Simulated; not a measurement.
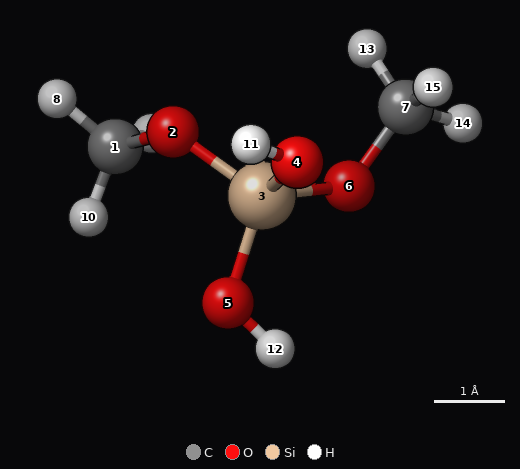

The input geometry (ball-and-stick view, seen at a tilt; atoms are numbered from 1 in the order of the input). Bond lengths as drawn: C–H 1.09 Å, C–O 1.41 Å, H–O 0.96 Å and O–Si 1.63 Å.

**Molecular dynamics of C2H8O4Si (part 1 of 2)**

C2H8O4Si, computed with RKS revPBE-d4/def2-SVP.

The geometry comes from this level: PBE0-D4/def2-TZVP. Figures and captions count atoms from 1; the log counts them from 0 in places.

## Input
```yaml
crystal:
  periodic: [false, false, false]
  atoms:
    - {symbol: C, position_ang: [-0.979093, 2.061363, 0.178824]}
    - {symbol: O, position_ang: [-1.063424, 0.695166, 0.523444]}
    - {symbol: Si, position_ang: [-0.470868, -0.517489, -0.383314]}
    - {symbol: O, position_ang: [-0.995047, -1.902980, 0.297392]}
    - {symbol: O, position_ang: [-0.978950, -0.262588, -1.911250]}
    - {symbol: O, position_ang: [1.151777, -0.601935, -0.444628]}
    - {symbol: C, position_ang: [1.970842, -0.978703, 0.641442]}
    - {symbol: H, position_ang: [-1.561077, 2.631147, 0.904923]}
    - {symbol: H, position_ang: [0.057389, 2.412892, 0.208936]}
    - {symbol: H, position_ang: [-1.382458, 2.243505, -0.821335]}
    - {symbol: H, position_ang: [-1.877640, -1.894964, 0.669274]}
    - {symbol: H, position_ang: [-0.492130, -0.704078, -2.607973]}
    - {symbol: H, position_ang: [1.941013, -0.227687, 1.437595]}
    - {symbol: H, position_ang: [2.996948, -1.062016, 0.279858]}
    - {symbol: H, position_ang: [1.660918, -1.942133, 1.056110]}
basis:
  gaussian: {orbitals: def2-SVP}
hamiltonian: {xc: {name: revPBE}, dispersion: d4}
md: {timestep: 0.5 fs, n_steps: 50, ensemble: nvt_nose_hoover, temperature: 1500, initial_velocities: maxwell_boltzmann, seed: 49}
```

Run on 4 threads of Arm Neoverse V1, 23 GiB of memory available, shared host.

Launch command:
```bash
dft run in.yaml --threads 4 --pin off --events-out ev --progress --plain --max-ram 11315MiB
```

## What the program printed
```
Functional definition: revPBE
  name "revPBE"
  cite "Zhang & Yang, Phys. Rev. Lett. 80, 890 (1998) doi:10.1103/PhysRevLett.80.890"
  cite "Perdew, Burke & Ernzerhof, Phys. Rev. Lett. 77, 3865 (1996) doi:10.1103/PhysRevLett.77.3865"
  parameter kappa = 1.245
  parameter beta = 0.06672455060314922
  exchange = pbe_x(kappa = kappa, mu = beta*pi^2/3)
  correlation = pbe_c(beta = beta)
1548 factors; their error is unknown
mean field evaluation 1: about -18241.2295 eV, gradient 9.7e1 eV
mean field evaluation 2: about -18211.7064 eV, gradient 1.6e2 eV
mean field evaluation 4: about -18258.7164 eV, gradient 6.4e0 eV
mean field evaluation 8: about -18258.8020 eV, gradient 1.3e-1 eV
mean field evaluation 16: about -18258.7286 eV, gradient 8.0e-5 eV
mean field -18258.72859178 eV, -670.9958995373 hartree, gradient 8.0e-5 eV, S^2 0.000000; 0 other end points of the search recorded, 0 dependent functions left out
the calculation of the forces begins
reference -18258.72863924 eV, -670.9959012815 hartree; 33, 33 occupied and 109, 109 virtual orbitals, 1548 factors
md step     0: t =     0.00 fs  T =  1500.0 K  F+E_penalty+E_count = -18259.76887699 eV  E_kin = 2.520570 eV  conserved = -18257.24830701 eV  (27 SCF iters)
these checks for a lower state are left out or cut short: starts, cluster_reference, orbital_swaps, neighbouring_geometries, increment
1548 factors; their error is unknown
mean field -18258.67039782 eV, -670.9937609487 hartree, gradient 1.1e-5 eV, S^2 0.000000; 0 other end points of the search recorded, 0 dependent functions left out
the calculation of the forces begins
reference -18258.67044515 eV, -670.9937626879 hartree; 33, 33 occupied and 109, 109 virtual orbitals, 1548 factors
md step     1: t =     0.50 fs  T =  1466.6 K  F+E_penalty+E_count = -18259.71135792 eV  E_kin = 2.464456 eV  conserved = -18257.24690225 eV  (30 SCF iters, 3 dispersion substeps)
[... from here on the SCF iterations and repeated set-up lines of each step are left out, up to the last step ...]
md step     2: t =     1.00 fs  T =  1400.7 K  F+E_penalty+E_count = -18259.59737278 eV  E_kin = 2.353665 eV  conserved = -18257.24371105 eV  (30 SCF iters, 3 dispersion substeps)
md step     3: t =     1.50 fs  T =  1328.9 K  F+E_penalty+E_count = -18259.47432327 eV  E_kin = 2.233004 eV  conserved = -18257.24133320 eV  (30 SCF iters, 3 dispersion substeps)
md step     4: t =     2.00 fs  T =  1270.9 K  F+E_penalty+E_count = -18259.37748171 eV  E_kin = 2.135626 eV  conserved = -18257.24189266 eV  (30 SCF iters, 3 dispersion substeps)
md step     5: t =     2.50 fs  T =  1224.0 K  F+E_penalty+E_count = -18259.30101064 eV  E_kin = 2.056849 eV  conserved = -18257.24423644 eV  (30 SCF iters, 3 dispersion substeps)
md step     6: t =     3.00 fs  T =  1170.7 K  F+E_penalty+E_count = -18259.21290891 eV  E_kin = 1.967271 eV  conserved = -18257.24576741 eV  (30 SCF iters, 3 dispersion substeps)
md step     7: t =     3.50 fs  T =  1098.3 K  F+E_penalty+E_count = -18259.09091973 eV  E_kin = 1.845635 eV  conserved = -18257.24548685 eV  (30 SCF iters, 3 dispersion substeps)
md step     8: t =     4.00 fs  T =  1008.5 K  F+E_penalty+E_count = -18258.93843179 eV  E_kin = 1.694682 eV  conserved = -18257.24404316 eV  (30 SCF iters, 3 dispersion substeps)
md step     9: t =     4.50 fs  T =   913.3 K  F+E_penalty+E_count = -18258.77665431 eV  E_kin = 1.534657 eV  conserved = -18257.24239987 eV  (30 SCF iters, 3 dispersion substeps)
md step    10: t =     5.00 fs  T =   827.2 K  F+E_penalty+E_count = -18258.63063487 eV  E_kin = 1.390011 eV  conserved = -18257.24115444 eV  (30 SCF iters, 3 dispersion substeps)
md step    11: t =     5.50 fs  T =   761.7 K  F+E_penalty+E_count = -18258.51981830 eV  E_kin = 1.279976 eV  conserved = -18257.24051988 eV  (30 SCF iters, 3 dispersion substeps)
md step    12: t =     6.00 fs  T =   722.9 K  F+E_penalty+E_count = -18258.45430587 eV  E_kin = 1.214674 eV  conserved = -18257.24047720 eV  (30 SCF iters, 3 dispersion substeps)
md step    13: t =     6.50 fs  T =   711.1 K  F+E_penalty+E_count = -18258.43486005 eV  E_kin = 1.195000 eV  conserved = -18257.24089839 eV  (30 SCF iters, 3 dispersion substeps)
md step    14: t =     7.00 fs  T =   722.7 K  F+E_penalty+E_count = -18258.45480596 eV  E_kin = 1.214438 eV  conserved = -18257.24163057 eV  (30 SCF iters, 3 dispersion substeps)
md step    15: t =     7.50 fs  T =   750.7 K  F+E_penalty+E_count = -18258.50247606 eV  E_kin = 1.261450 eV  conserved = -18257.24255211 eV  (30 SCF iters, 3 dispersion substeps)
md step    16: t =     8.00 fs  T =   786.5 K  F+E_penalty+E_count = -18258.56329660 eV  E_kin = 1.321559 eV  conserved = -18257.24357101 eV  (30 SCF iters, 3 dispersion substeps)
md step    17: t =     8.50 fs  T =   820.8 K  F+E_penalty+E_count = -18258.62159454 eV  E_kin = 1.379280 eV  conserved = -18257.24450098 eV  (30 SCF iters, 3 dispersion substeps)
md step    18: t =     9.00 fs  T =   846.0 K  F+E_penalty+E_count = -18258.66393060 eV  E_kin = 1.421647 eV  conserved = -18257.24486817 eV  (31 SCF iters, 3 dispersion substeps)
md step    19: t =     9.50 fs  T =   860.2 K  F+E_penalty+E_count = -18258.68639512 eV  E_kin = 1.445421 eV  conserved = -18257.24399801 eV  (30 SCF iters, 3 dispersion substeps)
md step    20: t =    10.00 fs  T =   872.0 K  F+E_penalty+E_count = -18258.70370509 eV  E_kin = 1.465343 eV  conserved = -18257.24186270 eV  (30 SCF iters, 3 dispersion substeps)
md step    21: t =    10.50 fs  T =   899.6 K  F+E_penalty+E_count = -18258.74768807 eV  E_kin = 1.511610 eV  conserved = -18257.24009799 eV  (30 SCF iters, 3 dispersion substeps)
md step    22: t =    11.00 fs  T =   956.1 K  F+E_penalty+E_count = -18258.84294576 eV  E_kin = 1.606626 eV  conserved = -18257.24091503 eV  (30 SCF iters, 3 dispersion substeps)
md step    23: t =    11.50 fs  T =  1034.1 K  F+E_penalty+E_count = -18258.97663760 eV  E_kin = 1.737715 eV  conserved = -18257.24416622 eV  (30 SCF iters, 3 dispersion substeps)
md step    24: t =    12.00 fs  T =  1106.7 K  F+E_penalty+E_count = -18259.10092746 eV  E_kin = 1.859642 eV  conserved = -18257.24725398 eV  (30 SCF iters, 3 dispersion substeps)
md step    25: t =    12.50 fs  T =  1147.1 K  F+E_penalty+E_count = -18259.16905030 eV  E_kin = 1.927591 eV  conserved = -18257.24821570 eV  (30 SCF iters, 3 dispersion substeps)
md step    26: t =    13.00 fs  T =  1145.5 K  F+E_penalty+E_count = -18259.16443272 eV  E_kin = 1.924874 eV  conserved = -18257.24714076 eV  (30 SCF iters, 3 dispersion substeps)
md step    27: t =    13.50 fs  T =  1109.6 K  F+E_penalty+E_count = -18259.10135277 eV  E_kin = 1.864609 eV  conserved = -18257.24516127 eV  (30 SCF iters, 3 dispersion substeps)
md step    28: t =    14.00 fs  T =  1056.3 K  F+E_penalty+E_count = -18259.00909346 eV  E_kin = 1.775035 eV  conserved = -18257.24330188 eV  (30 SCF iters, 3 dispersion substeps)
md step    29: t =    14.50 fs  T =  1002.3 K  F+E_penalty+E_count = -18258.91628977 eV  E_kin = 1.684270 eV  conserved = -18257.24207499 eV  (30 SCF iters, 3 dispersion substeps)
md step    30: t =    15.00 fs  T =   959.2 K  F+E_penalty+E_count = -18258.84245483 eV  E_kin = 1.611777 eV  conserved = -18257.24153432 eV  (30 SCF iters, 3 dispersion substeps)
md step    31: t =    15.50 fs  T =   932.3 K  F+E_penalty+E_count = -18258.79646093 eV  E_kin = 1.566616 eV  conserved = -18257.24150317 eV  (30 SCF iters, 3 dispersion substeps)
md step    32: t =    16.00 fs  T =   922.1 K  F+E_penalty+E_count = -18258.77878290 eV  E_kin = 1.549454 eV  conserved = -18257.24180308 eV  (30 SCF iters, 3 dispersion substeps)
md step    33: t =    16.50 fs  T =   925.4 K  F+E_penalty+E_count = -18258.78410297 eV  E_kin = 1.555041 eV  conserved = -18257.24237988 eV  (30 SCF iters, 3 dispersion substeps)
md step    34: t =    17.00 fs  T =   936.2 K  F+E_penalty+E_count = -18258.80234449 eV  E_kin = 1.573249 eV  conserved = -18257.24329323 eV  (31 SCF iters, 3 dispersion substeps)
md step    35: t =    17.50 fs  T =   945.5 K  F+E_penalty+E_count = -18258.81828862 eV  E_kin = 1.588840 eV  conserved = -18257.24456682 eV  (31 SCF iters, 3 dispersion substeps)
md step    36: t =    18.00 fs  T =   941.6 K  F+E_penalty+E_count = -18258.81207530 eV  E_kin = 1.582242 eV  conserved = -18257.24590534 eV  (31 SCF iters, 3 dispersion substeps)
md step    37: t =    18.50 fs  T =   913.6 K  F+E_penalty+E_count = -18258.76461455 eV  E_kin = 1.535191 eV  conserved = -18257.24646215 eV  (31 SCF iters, 3 dispersion substeps)
md step    38: t =    19.00 fs  T =   858.9 K  F+E_penalty+E_count = -18258.67049635 eV  E_kin = 1.443287 eV  conserved = -18257.24520207 eV  (31 SCF iters, 3 dispersion substeps)
md step    39: t =    19.50 fs  T =   790.6 K  F+E_penalty+E_count = -18258.55185873 eV  E_kin = 1.328525 eV  conserved = -18257.24224451 eV  (32 SCF iters, 3 dispersion substeps)
md step    40: t =    20.00 fs  T =   734.5 K  F+E_penalty+E_count = -18258.45425491 eV  E_kin = 1.234263 eV  conserved = -18257.23978278 eV  (30 SCF iters, 3 dispersion substeps)
md step    41: t =    20.50 fs  T =   711.2 K  F+E_penalty+E_count = -18258.41450734 eV  E_kin = 1.195093 eV  conserved = -18257.24007095 eV  (30 SCF iters, 3 dispersion substeps)
md step    42: t =    21.00 fs  T =   719.2 K  F+E_penalty+E_count = -18258.42948023 eV  E_kin = 1.208504 eV  conserved = -18257.24252268 eV  (30 SCF iters, 3 dispersion substeps)
md step    43: t =    21.50 fs  T =   738.7 K  F+E_penalty+E_count = -18258.46363783 eV  E_kin = 1.241359 eV  conserved = -18257.24476430 eV  (32 SCF iters, 3 dispersion substeps)
md step    44: t =    22.00 fs  T =   749.9 K  F+E_penalty+E_count = -18258.48223908 eV  E_kin = 1.260169 eV  conserved = -18257.24554689 eV  (31 SCF iters, 3 dispersion substeps)
md step    45: t =    22.50 fs  T =   744.1 K  F+E_penalty+E_count = -18258.47105108 eV  E_kin = 1.250393 eV  conserved = -18257.24516270 eV  (32 SCF iters, 3 dispersion substeps)
md step    46: t =    23.00 fs  T =   723.2 K  F+E_penalty+E_count = -18258.43398043 eV  E_kin = 1.215230 eV  conserved = -18257.24429659 eV  (31 SCF iters, 3 dispersion substeps)
md step    47: t =    23.50 fs  T =   694.3 K  F+E_penalty+E_count = -18258.38339897 eV  E_kin = 1.166617 eV  conserved = -18257.24336570 eV  (32 SCF iters, 3 dispersion substeps)
md step    48: t =    24.00 fs  T =   665.6 K  F+E_penalty+E_count = -18258.33339915 eV  E_kin = 1.118470 eV  conserved = -18257.24254123 eV  (32 SCF iters, 3 dispersion substeps)
md step    49: t =    24.50 fs  T =   644.7 K  F+E_penalty+E_count = -18258.29661095 eV  E_kin = 1.083311 eV  conserved = -18257.24193341 eV  (32 SCF iters, 3 dispersion substeps)
these checks for a lower state are left out or cut short: starts, cluster_reference, orbital_swaps, neighbouring_geometries, increment
1548 factors; their error is unknown
mean field -18257.27866982 eV, -670.9426158880 hartree, gradient 2.1e-5 eV, S^2 0.000000; 0 other end points of the search recorded, 0 dependent functions left out
the calculation of the forces begins
reference -18257.27871697 eV, -670.9426176207 hartree; 33, 33 occupied and 109, 109 virtual orbitals, 1548 factors
1548 factors; their error is unknown
mean field evaluation 416: about -18257.1646 eV, gradient 9.4e0 eV
mean field -18257.27866982 eV, -670.9426158880 hartree, gradient 2.1e-5 eV, S^2 0.000000; 1 other end points of the search recorded, 0 dependent functions left out
the calculation of the forces begins
reference -18257.27871697 eV, -670.9426176207 hartree; 33, 33 occupied and 109, 109 virtual orbitals, 1548 factors
md step    50: t =    25.00 fs  T =   636.9 K  F+E_penalty+E_count = -18258.28222688 eV  E_kin = 1.070236 eV  conserved = -18257.24165560 eV  (32 SCF iters, 3 dispersion substeps)
```

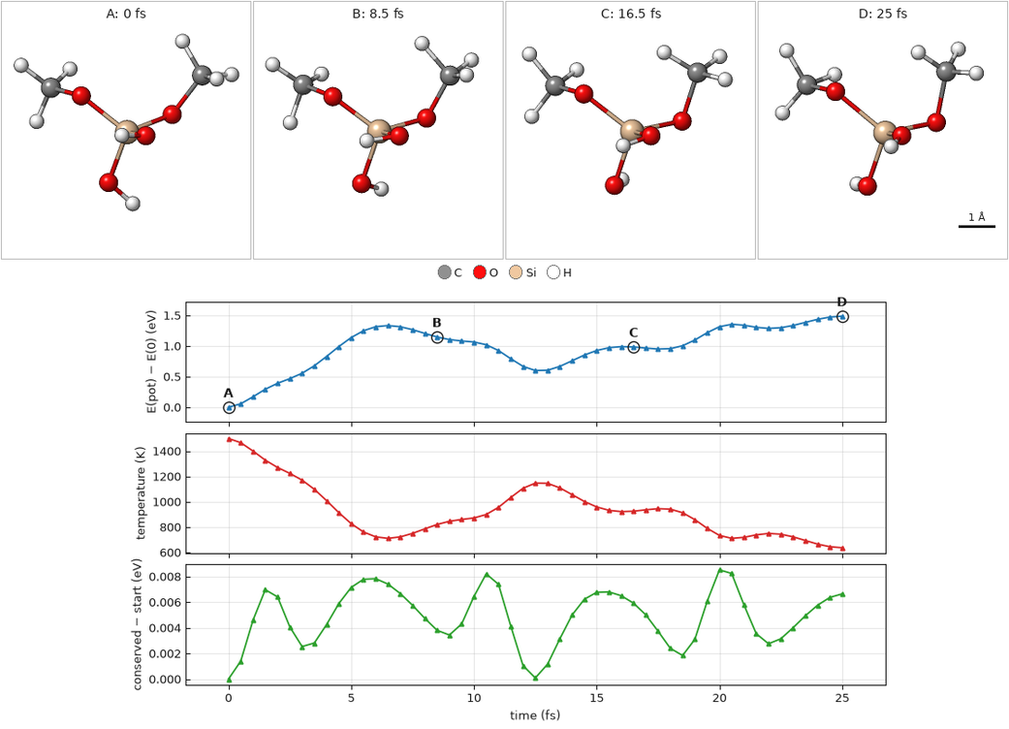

Frames of the molecular dynamics (ball-and-stick, seen at a tilt) above the curves, on which the letters mark them. The trajectory kept here has 51 frames over 25 fs. The temperature starts at 1500 K, ranges from 637 to 1500 K and averages 860 K over the second half. The potential energy ends 1.487 eV above its first value. The conserved quantity stays within 0.0085 eV. After an unweighted best fit of the last frame on the first, the root-mean-square displacement is 0.50 Å, and H12 has moved furthest (0.94 Å).

```
Total energy: -18258.28227403 eV, -670.9794976623 hartree
Atom 0 at    -0.917694     2.106207     0.238887 Å, force     1.739630     0.039799     1.763238 eV/Å
Atom 1 at    -1.059152     0.761813     0.654915 Å, force     0.142439    -2.489286    -1.705277 eV/Å
Atom 2 at    -0.432793    -0.559907    -0.399753 Å, force    -0.947336     0.695649    -0.666679 eV/Å
Atom 3 at    -1.027389    -1.908683     0.344480 Å, force     1.098394     0.093703    -0.257545 eV/Å
Atom 4 at    -0.983981    -0.352401    -1.989956 Å, force     0.934733     2.804631    -1.017252 eV/Å
Atom 5 at     1.272184    -0.802438    -0.695290 Å, force    -1.732764     1.084251     3.142011 eV/Å
Atom 6 at     1.740512    -0.764271     0.743399 Å, force     3.542776    -1.603016    -2.042635 eV/Å
Atom 7 at    -1.096553     2.699325     1.179583 Å, force    -0.188814     0.162115    -0.653299 eV/Å
Atom 8 at     0.179310     2.159258     0.077141 Å, force     0.095852     1.111725    -0.570674 eV/Å
Atom 9 at    -1.485404     2.527514    -0.612016 Å, force    -0.352080    -0.421540    -0.218763 eV/Å
Atom 10 at    -1.850500    -2.361056     0.540202 Å, force    -0.389116     0.381996    -0.159694 eV/Å
Atom 11 at    -0.581203     0.524310    -2.465805 Å, force    -1.229530    -2.953111     1.681455 eV/Å
Atom 12 at     1.097129    -0.343056     1.463771 Å, force    -1.623715     1.147762     1.036254 eV/Å
Atom 13 at     2.744272    -0.177449     0.788946 Å, force    -1.234680    -0.822391    -0.092475 eV/Å
Atom 14 at     1.902253    -1.839177     1.076662 Å, force     0.144212     0.767713    -0.238666 eV/Å
Dipole moment:    -0.022318     0.280084     0.189525 e Å
```

## Trajectory as extended XYZ (Å, eV, eV/Å), 14 of the 51 frames kept, from step=0 to step=50
```
15
Properties=species:S:1:pos:R:3:forces:R:3 step=0 time_fs=0.0 energy=-18259.76888 temperature=1500.0
C    -0.9791    2.0614    0.1788   -0.0619  -0.2396   0.1205
O    -1.0634    0.6952    0.5234   -0.4905   0.5725   0.8332
Si   -0.4709   -0.5175   -0.3833   -0.1754  -0.1922  -0.1440
O    -0.9950   -1.9030    0.2974    0.2490  -1.1178   0.2903
O    -0.9789   -0.2626   -1.9112   -0.7620   0.5559  -0.7114
O     1.1518   -0.6019   -0.4446    1.0616   0.0530  -0.3645
C     1.9708   -0.9787    0.6414   -0.0950   0.0677  -0.2493
H    -1.5611    2.6311    0.9049   -0.3126   0.4001   0.3832
H     0.0574    2.4129    0.2089    0.5640   0.2572  -0.0092
H    -1.3825    2.2435   -0.8213   -0.1996   0.1621  -0.5595
H    -1.8776   -1.8950    0.6693   -0.6345   0.0128   0.2652
H    -0.4921   -0.7041   -2.6080    0.3542  -0.3199  -0.4954
H     1.9410   -0.2277    1.4376    0.0194   0.3818   0.4880
H     2.9969   -1.0620    0.2799    0.6190  -0.0646  -0.1318
H     1.6609   -1.9421    1.0561   -0.1354  -0.5290   0.2845
```

Run time: the run behind this (15 atoms in its input) needed 1.8 min on 4 threads of Arm Neoverse V1. The machine was shared with other jobs. The program was a development build.
